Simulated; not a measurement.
# Phonons of TiOs under compression and expansion

TiOs, cubic, space group Pm3̄m (No. 221), a = 3.062 Å. Phonons computed with PBEsol in the unnamed code at this volume V and at 0.97 and 1.03 V.

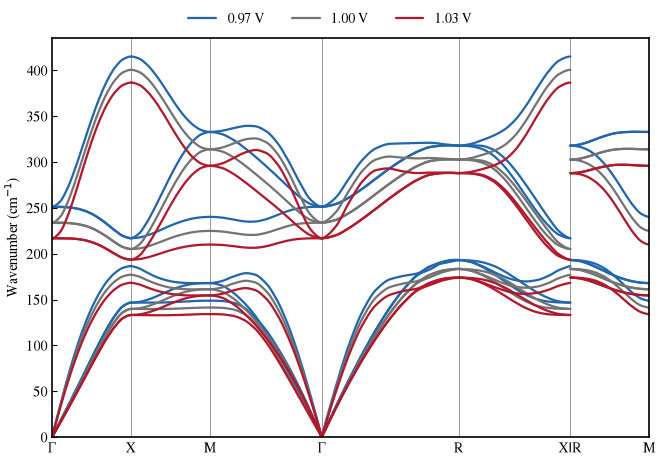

From 97 to 103 % of the volume the highest frequency goes from 415 cm⁻¹ to 387 cm⁻¹. Every branch softens as the crystal expands.

Wall times in the study that this comes from, which may hold more runs than are used here (unnamed code, PBEsol, TiOs, 2 atoms, cutoff 420 eV), all on 4 threads of Arm Neoverse V2, shared host:

| run | k-mesh | q-mesh | runs | wall time |
| --- | --- | --- | --- | --- |
| SCF | 6×6×6 | – | 1 | 0.48 s |
| cell relaxation | 14×14×14 | – | 1 | 5.8 s |
| cell relaxation | 16×16×16 | – | 1 | 5.7 s |
| DFPT phonons | 16×16×16 | – | 1 | 17 s |
| DFPT phonons | 16×16×16 | 4×4×4 | 3 | 7.9 to 8.4 min each |
| SCF | 16×16×16 | – | 2 | 1.4 to 1.9 s each |
